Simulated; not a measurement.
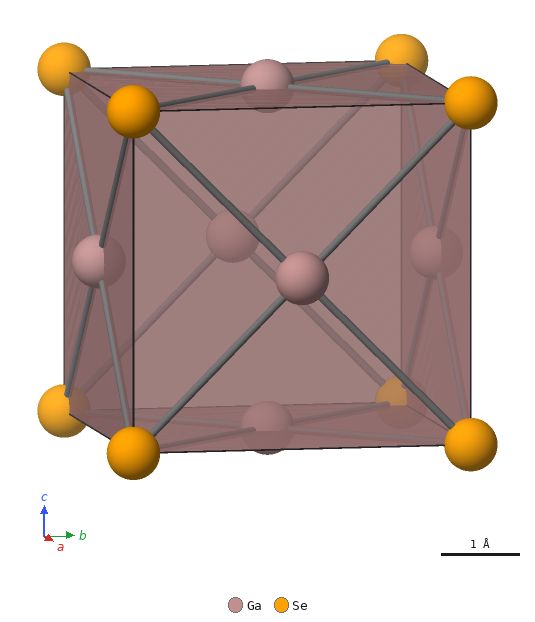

Figure 1. The starting structure (polyhedral view of the cell of the calculation, seen slightly off an axis; polyhedra are completed across the faces of the cell).

## Geometry relaxation, with input and output: Ga3Se (part 1 of 2)

The run: geometry relaxation of Ga3Se (Pm-3m, 4 atoms in the cell). Method and program: DFT PBE+D4, scalar-relativistic, plane waves, PAW, no spin polarisation.

The structure derives from a Materials Project entry. It belongs to a series of runs on one base structure; here: dispersion relaxed: D4.

## Input file
```yaml
crystal:
  lattice:
    - [4.432465, 0.0, 0.0]
    - [0.0, 4.432465, 0.0]
    - [0.0, 0.0, 4.432465]
  atoms:
    - { symbol: Ga, position: [0.0, 0.5, 0.5] }
    - { symbol: Ga, position: [0.5, 0.0, 0.5] }
    - { symbol: Ga, position: [0.5, 0.5, 0.0] }
    - { symbol: Se, position: [0.0, 0.0, 0.0] }
basis:
  ecutwfc: 420
kpoints:
  mp_grid: { grid: [10, 10, 10] }
hamiltonian:
  xc: pbe
  dispersion: d4
scf:
  occupations: { method: gaussian, width: 0.1 }
output:
  forces: true
  stress: true
  eigenvalues: true
relax:
  adjacent_minimum: "off"
  f_tol: 0.01
  max_steps: 60
  cell: { stress_tol: 0.05 }
```

Run on 1 thread of Intel Xeon @ 2.50GHz (Skylake/Cascade Lake), 189 GiB of memory available, shared host.

Launched with:
```bash
dft run input.yaml --threads 1 --pin off --max-ram 2560MiB --backend cpu --events-out ev --progress --plain --runs-dir out
```

## What the program printed
```
Engine: dft, x86_64-unknown-linux-gnu
Pseudopotentials: kind: paw
Pseudopotential: Ga, paw, valence charge 13, recommended cutoff 420 eV (normal), Ga.paw
Pseudopotential: Se, paw, valence charge 16, recommended cutoff 420 eV (normal), Se.paw
Functional definition: PBE
  parameter kappa = 0.804
  parameter beta = 0.06672455060314922
  exchange = pbe_x(kappa = kappa, mu = beta*pi^2/3)
  correlation = pbe_c(beta = beta)
Crystal: 4 atoms, lattice volume = 87.084 Å³
Basis set: ecut = 420 eV, 1743 PW (Γ), exchange–correlation on 60×60×60 points (8 copies of the dense FFT grid, shifted against one another)
Bands: 33, of which v1, the nominal top of the filled ones, is band 28 counted from 1 (27 counted from 0)
Symmetry: 48 space group operations
Space group: Pm-3m (ITA 221), of the structure as read, at distance tolerance 4.4e-5 Å
k-points: 56 of 1000
Non-local potential: Ga, projectors of the file, l = 0: 2, l = 1: 2, l = 2: 3, l = 3: 1
Non-local potential: Se, projectors of the file, l = 0: 2, l = 1: 2, l = 2: 3, l = 3: 1
PAW form: soft (Blöchl's): semilocal exchange-correlation on the pseudo side does not see the compensation charge
PAW one-centre angular grid: Ga, 590 points (default); XC on 64 Gauss nodes
PAW one-centre angular grid: Se, 590 points (default); XC on 64 Gauss nodes
Initial density: superposition of atomic densities (neutral atoms: chi_scale 0, normalization atom), corrected by the library's trained network
Initial wavefunctions: pseudopotential atomic-orbital guess
Functional: x = pbe(κ = 0.804, μ = 0.2195149727645171), c = pbe(β = 0.06672455060314922)
SCF iter   1: F=—  HF=-16820.002504 eV  |F-HF|=—  |Δ(HF+E_count)|=         —  Δρ=1.04e-3  dr2=1.78e-3  ethr=1.77e-3  ⟨swp⟩=6.2  Hψ=6729  notcnv=0
preconditioner: auto → Kerker (q_TF=auto, 2.527 Å⁻¹)  [metal: Δε(μ)=0.037 eV  Ē_g=14.343 eV  σ=0.100 eV  W_gap=0.21  n_scr=26 (ndim 8)  ℏωp=26.7 eV  f_vac=0.000  D(μ)=2.37/eV (n_scr^D=18)]
SCF iter   2: F=—  HF=-16820.001271 eV  |F-HF|=—  |Δ(HF+E_count)|=   1.23e-3  Δρ=5.45e-4  dr2=6.64e-4  ethr=3.24e-6  ⟨swp⟩=2.2  Hψ=3437  notcnv=0
SCF iter   3: F=—  HF=-16820.001281 eV  |F-HF|=—  |Δ(HF+E_count)|=   1.06e-5  Δρ=3.75e-4  dr2=1.75e-4  ethr=1.21e-6  ⟨swp⟩=2.0  Hψ=3033  notcnv=0
SCF iter   4: F=—  HF=-16820.001213 eV  |F-HF|=—  |Δ(HF+E_count)|=   6.83e-5  Δρ=1.58e-4  dr2=3.85e-5  ethr=3.19e-7  ⟨swp⟩=2.0  Hψ=3051  notcnv=0
SCF iter   5: F=—  HF=-16820.001146 eV  |F-HF|=—  |Δ(HF+E_count)|=   6.71e-5  Δρ=7.43e-5  dr2=2.96e-6  ethr=7.01e-8  ⟨swp⟩=2.0  Hψ=3069  notcnv=0  defer=1
SCF iter   6: F=—  HF=-16820.001144 eV  |F-HF|=—  |Δ(HF+E_count)|=   2.12e-6  Δρ=1.53e-5  dr2=2.98e-7  ethr=5.38e-9  ⟨swp⟩=2.0  Hψ=3333  notcnv=0  defer=1
SCF iter   7: F=-16820.001144 eV  HF=-16820.001144 eV  |F-HF|=1.85e-9  |Δ(HF+E_count)|=   2.00e-7  Δρ=7.24e-6  dr2=3.26e-8  ethr=1.82e-10  ⟨swp⟩=7.3  Hψ=7966  notcnv=0
SCF 1 converged in 7 iterations: F = -16820.001144 eV  dr2 = 3.26e-8
  greatest PAW one-centre occupation: 1.000 electrons in one spin orbital (limit 2), on the Se atom at site 3 (counted from 0), in its partial waves of l = 2
relax step   1: F+E_penalty+E_count = -16820.00114372 eV  Δ(F+E_penalty+E_count) = +0.000e0 eV  max|allowed force component| = 1.195e-28 eV/Å  Δτ_max = 0.0000 Å  P = -3.493 GPa  Ω = 87.084 Å³  (7 SCF iters, dr2 threshold 1.00e-7 eV, accepted)
Crystal: 4 atoms, lattice volume = 80.029 Å³
Basis set: ecut = 420 eV, 1551 PW (Γ), exchange–correlation on 60×60×60 points (8 copies of the dense FFT grid, shifted against one another)
Initial density: handed on by an earlier stage of this run
Initial wavefunctions: those handed on with the density
iter 1 solved again at ethr=1.39e-4 eV; its pass at ethr=3.10e-3 eV (dr2=7.66e-2 eV) is discarded
SCF iter   1: F=—  HF=-16820.112652 eV  |F-HF|=—  |Δ(HF+E_count)|=         —  Δρ=5.74e-3  dr2=7.63e-2  ethr=1.39e-4  ⟨swp⟩=1.0  Hψ=8645  notcnv=0
preconditioner: auto → Kerker (q_TF=auto, 2.563 Å⁻¹)  [metal: Δε(μ)=0.087 eV  Ē_g=14.617 eV  σ=0.100 eV  W_gap=0.41  n_scr=26 (ndim 8)  ℏωp=27.8 eV  f_vac=0.000  D(μ)=2.56/eV (n_scr^D=18)]
SCF iter   2: F=—  HF=-16820.098750 eV  |F-HF|=—  |Δ(HF+E_count)|=   1.39e-2  Δρ=2.70e-3  dr2=2.09e-2  ethr=1.39e-4  ⟨swp⟩=1.6  Hψ=1900  notcnv=0
SCF iter   3: F=—  HF=-16820.093304 eV  |F-HF|=—  |Δ(HF+E_count)|=   5.45e-3  Δρ=1.02e-3  dr2=2.18e-3  ethr=3.80e-5  ⟨swp⟩=2.1  Hψ=2613  notcnv=0
SCF iter   4: F=—  HF=-16820.092716 eV  |F-HF|=—  |Δ(HF+E_count)|=   5.88e-4  Δρ=5.80e-4  dr2=3.91e-4  ethr=3.97e-6  ⟨swp⟩=2.3  Hψ=3339  notcnv=0
SCF iter   5: F=—  HF=-16820.092584 eV  |F-HF|=—  |Δ(HF+E_count)|=   1.32e-4  Δρ=2.21e-4  dr2=4.71e-5  ethr=7.10e-7  ⟨swp⟩=2.0  Hψ=3110  notcnv=0
SCF iter   6: F=—  HF=-16820.092545 eV  |F-HF|=—  |Δ(HF+E_count)|=   3.91e-5  Δρ=1.18e-4  dr2=9.85e-6  ethr=8.56e-8  ⟨swp⟩=2.0  Hψ=3393  notcnv=0
SCF iter   7: F=—  HF=-16820.092542 eV  |F-HF|=—  |Δ(HF+E_count)|=   2.60e-6  Δρ=1.97e-5  dr2=4.06e-7  ethr=1.79e-8  ⟨swp⟩=2.8  Hψ=3307  notcnv=0
SCF iter   8: F=-16820.092542 eV  HF=-16820.092542 eV  |F-HF|=8.56e-9  |Δ(HF+E_count)|=   4.65e-8  Δρ=4.98e-6  dr2=1.70e-8  ethr=7.27e-10  ⟨swp⟩=5.0  Hψ=7007  notcnv=0
SCF 2 converged in 8 iterations: F = -16820.092542 eV  dr2 = 1.70e-8
relax step   2: F+E_penalty+E_count = -16820.09254246 eV  Δ(F+E_penalty+E_count) = -9.140e-2 eV  max|allowed force component| = 1.059e-29 eV/Å  Δτ_max = 0.0000 Å  P = -0.339 GPa  Ω = 80.029 Å³  energy of the carried Pulay correction = +1.285e-3 eV  (8 SCF iters, dr2 threshold 4.00e-7 eV, accepted)
Crystal: 4 atoms, lattice volume = 79.337 Å³
iter 1 solved again at ethr=1.52e-6 eV; its pass at ethr=3.10e-3 eV (dr2=8.35e-4 eV) is discarded
SCF iter   1: F=—  HF=-16820.093538 eV  |F-HF|=—  |Δ(HF+E_count)|=         —  Δρ=6.01e-4  dr2=8.24e-4  ethr=1.52e-6  ⟨swp⟩=2.1  Hψ=7681  notcnv=0
preconditioner: auto → Kerker (q_TF=auto, 2.567 Å⁻¹)  [metal: Δε(μ)=0.030 eV  Ē_g=14.608 eV  σ=0.100 eV  W_gap=0.17  n_scr=26 (ndim 8)  ℏωp=28.0 eV  f_vac=0.000  D(μ)=2.52/eV (n_scr^D=18)]
SCF iter   2: F=—  HF=-16820.093386 eV  |F-HF|=—  |Δ(HF+E_count)|=   1.51e-4  Δρ=2.87e-4  dr2=2.31e-4  ethr=1.50e-6  ⟨swp⟩=1.6  Hψ=1901  notcnv=0
SCF iter   3: F=—  HF=-16820.093277 eV  |F-HF|=—  |Δ(HF+E_count)|=   1.10e-4  Δρ=1.07e-4  dr2=2.35e-5  ethr=4.21e-7  ⟨swp⟩=2.2  Hψ=2796  notcnv=0
SCF iter   4: F=—  HF=-16820.093270 eV  |F-HF|=—  |Δ(HF+E_count)|=   6.49e-6  Δρ=6.08e-5  dr2=4.20e-6  ethr=4.27e-8  ⟨swp⟩=2.0  Hψ=3329  notcnv=0
SCF iter   5: F=—  HF=-16820.093269 eV  |F-HF|=—  |Δ(HF+E_count)|=   8.61e-7  Δρ=2.28e-5  dr2=5.34e-7  ethr=7.63e-9  ⟨swp⟩=2.0  Hψ=3110  notcnv=0
SCF iter   6: F=-16820.093269 eV  HF=-16820.093269 eV  |F-HF|=5.44e-8  |Δ(HF+E_count)|=   4.01e-7  Δρ=1.23e-5  dr2=1.09e-7  ethr=5.24e-10  ⟨swp⟩=5.0  Hψ=7739  notcnv=0
SCF 3 converged in 6 iterations: F = -16820.093269 eV  dr2 = 1.09e-7
relax step   3: F+E_penalty+E_count = -16820.09326877 eV  Δ(F+E_penalty+E_count) = -7.263e-4 eV  max|allowed force component| = 3.977e-30 eV/Å  Δτ_max = 0.0000 Å  P = +0.067 GPa  Ω = 79.337 Å³  energy of the carried Pulay correction = +1.417e-3 eV  (6 SCF iters, dr2 threshold 2.88e-7 eV, accepted)
Crystal: 4 atoms, lattice volume = 79.448 Å³
iter 1 solved again at ethr=3.81e-8 eV; its pass at ethr=3.10e-3 eV (dr2=2.10e-5 eV) is discarded
SCF iter   1: F=—  HF=-16820.093329 eV  |F-HF|=—  |Δ(HF+E_count)|=         —  Δρ=9.54e-5  dr2=2.07e-5  ethr=3.81e-8  ⟨swp⟩=2.1  Hψ=7711  notcnv=0
preconditioner: auto → Kerker (q_TF=auto, 2.566 Å⁻¹)  [metal: Δε(μ)=0.035 eV  Ē_g=14.599 eV  σ=0.100 eV  W_gap=0.19  n_scr=26 (ndim 8)  ℏωp=27.9 eV  f_vac=0.000  D(μ)=2.51/eV (n_scr^D=18)]
SCF iter   2: F=—  HF=-16820.093272 eV  |F-HF|=—  |Δ(HF+E_count)|=   5.62e-5  Δρ=4.61e-5  dr2=5.64e-6  ethr=3.75e-8  ⟨swp⟩=1.6  Hψ=1903  notcnv=0
SCF iter   3: F=—  HF=-16820.093272 eV  |F-HF|=—  |Δ(HF+E_count)|=   9.31e-7  Δρ=1.74e-5  dr2=5.04e-7  ethr=1.03e-8  ⟨swp⟩=2.4  Hψ=3222  notcnv=0
SCF iter   4: F=—  HF=-16820.093271 eV  |F-HF|=—  |Δ(HF+E_count)|=   1.54e-7  Δρ=9.30e-6  dr2=8.21e-8  ethr=9.16e-10  ⟨swp⟩=2.0  Hψ=3160  notcnv=0
SCF iter   5: F=—  HF=-16820.093271 eV  |F-HF|=—  |Δ(HF+E_count)|=   1.63e-8  Δρ=3.30e-6  dr2=1.31e-8  ethr=1.49e-10  ⟨swp⟩=2.0  Hψ=3106  notcnv=0
SCF iter   6: F=-16820.093271 eV  HF=-16820.093271 eV  |F-HF|=1.39e-9  |Δ(HF+E_count)|=   8.03e-9  Δρ=1.73e-6  dr2=2.80e-9  ethr=2.06e-11  ⟨swp⟩=4.0  Hψ=6657  notcnv=0
SCF 4 converged in 6 iterations: F = -16820.093271 eV  dr2 = 2.80e-9
relax step   4: F+E_penalty+E_count = -16820.09327137 eV  Δ(F+E_penalty+E_count) = -2.594e-6 eV  max|allowed force component| = 3.747e-30 eV/Å  Δτ_max = 0.0000 Å  P = +0.001 GPa  Ω = 79.448 Å³  energy of the carried Pulay correction = +1.396e-3 eV  (6 SCF iters, dr2 threshold 1.13e-8 eV, accepted)
Initial wavefunctions: pseudopotential atomic-orbital guess (no wavefunctions were taken with the density)
iter 1 solved again at ethr=1.09e-9 eV; its pass at ethr=3.10e-3 eV (dr2=5.98e-7 eV) is discarded
SCF iter   1: F=—  HF=-16820.091676 eV  |F-HF|=—  |Δ(HF+E_count)|=         —  Δρ=1.00e-4  dr2=2.95e-6  ethr=1.09e-9  ⟨swp⟩=3.8  Hψ=12712  notcnv=0
eigensolver tolerance schedule calibrated: the retry pair's looser diagonalisation under-reported the residual by θ = 0.80 (0.12/decade); ethr = c·dr2/N_el runs at the constant in force after the calibration composes with the one it found (an armed cap, an earlier calibration), c = 6.6e-2
preconditioner: auto → Kerker (q_TF=auto, 2.566 Å⁻¹)  [metal: Δε(μ)=0.034 eV  Ē_g=14.600 eV  σ=0.100 eV  W_gap=0.19  n_scr=26 (ndim 8)  ℏωp=27.9 eV  f_vac=0.000  D(μ)=2.51/eV (n_scr^D=18)]
SCF iter   2: F=—  HF=-16820.091621 eV  |F-HF|=—  |Δ(HF+E_count)|=   5.48e-5  Δρ=1.15e-4  dr2=4.95e-6  ethr=1.09e-9  ⟨swp⟩=2.6  Hψ=3693  notcnv=0
SCF iter   3: F=—  HF=-16820.091621 eV  |F-HF|=—  |Δ(HF+E_count)|=   1.23e-7  Δρ=3.42e-5  dr2=4.91e-7  ethr=1.09e-9  ⟨swp⟩=2.0  Hψ=3115  notcnv=0
SCF iter   4: F=—  HF=-16820.091621 eV  |F-HF|=—  |Δ(HF+E_count)|=   5.36e-7  Δρ=5.76e-6  dr2=3.23e-8  ethr=5.85e-10  ⟨swp⟩=2.0  Hψ=3113  notcnv=0
SCF iter   5: F=—  HF=-16820.091621 eV  |F-HF|=—  |Δ(HF+E_count)|=   3.59e-8  Δρ=2.63e-6  dr2=4.71e-9  ethr=3.85e-11  ⟨swp⟩=2.0  Hψ=3393  notcnv=0
SCF iter   6: F=—  HF=-16820.091621 eV  |F-HF|=—  |Δ(HF+E_count)|=  2.87e-10  Δρ=8.67e-7  dr2=6.05e-10  ethr=5.61e-12  ⟨swp⟩=2.0  Hψ=3391  notcnv=0
SCF iter   7: F=—  HF=-16820.091621 eV  |F-HF|=—  |Δ(HF+E_count)|=  7.28e-12  Δρ=1.88e-7  dr2=4.03e-11  ethr=1.00e-12  ⟨swp⟩=2.0  Hψ=2214  notcnv=0
SCF iter   8: F=-16820.091621 eV  HF=-16820.091621 eV  |F-HF|=3.64e-12  |Δ(HF+E_count)|=  1.09e-11  Δρ=4.48e-8  dr2=2.73e-12  ethr=1.00e-12  ⟨swp⟩=3.9  Hψ=5710  notcnv=0
SCF 5 converged in 8 iterations: F = -16820.091621 eV  dr2 = 2.73e-12
relax step   5: F+E_penalty+E_count = -16820.09162061 eV  Δ(F+E_penalty+E_count) = +1.651e-3 eV  max|allowed force component| = 6.262e-30 eV/Å  Δτ_max = 0.0000 Å  P = +0.009 GPa  Ω = 79.448 Å³  stress off target by 8.95e-3 GPa  SCF on the basis re-selected at this cell (its energy is not comparable with the rows above)  (8 SCF iters)
```

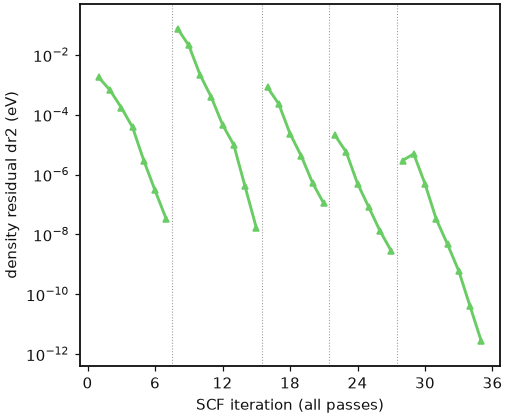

Figure 2. Convergence of the self-consistent field: density residual dr2 against the SCF iteration. The dotted lines part the SCF passes of the relaxation: geometry steps, rejected trials and re-solves on a re-selected basis. The 5 passes take 6 to 8 iterations each, 35 in all.

The PBE+D4 cell relaxation behind this (4 atoms in its input) took 1.7 min (wall time) on one thread of Intel Xeon at 2.5 GHz (Skylake/Cascade Lake). The machine was shared with other jobs. The program was a development build.
